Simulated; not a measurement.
# Direct or indirect: Be2C (Fm-3m)

```
C Be
1.0
     0.00000    2.16500    2.16500
     2.16500    0.00000    2.16500
     2.16500    2.16500    0.00000
C Be
1 2
Cartesian
  0.0000 0.0000 0.0000
  3.2475 3.2475 3.2475
  1.0825 1.0825 1.0825
```

Method: PBE, independent particles, without spin-orbit coupling, line width 0.1 eV (Gaussian). The band structure gives a fundamental gap of 1.17 eV. The spectrum of vertical transitions near the edge:

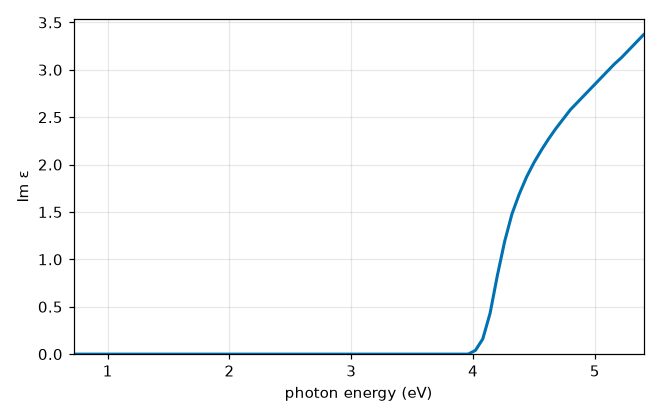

Problem. Is the gap direct or indirect, and about where do vertical transitions set in?

Solution. Indirect, by the band path, whose least direct gap is 4.14 eV. The curves fit this: they stay near zero above 1.17 eV and rise only from about 4.1 eV, though a forbidden direct transition would look alike. Lines are broadened by 0.1 eV, which spreads the edge, and phonons, which would give weak absorption from the fundamental gap up, are left out.

Run times and hardware (PBE, Be2C, 3 atoms, k-mesh 9×9×9, cutoff 420 eV), all on 2 threads of Arm Neoverse V1, shared host:

| run | dense mesh | wall time |
| --- | --- | --- |
| SCF and bands | – | 0.82 s |
| SCF and optical response | 12×12×12 | 6.7 s |

[Logs are printed without paths, hosts, clocks, repeated set-up lines and the standing remarks that a program may print on its own settings, such as how far it seeks lower states.]
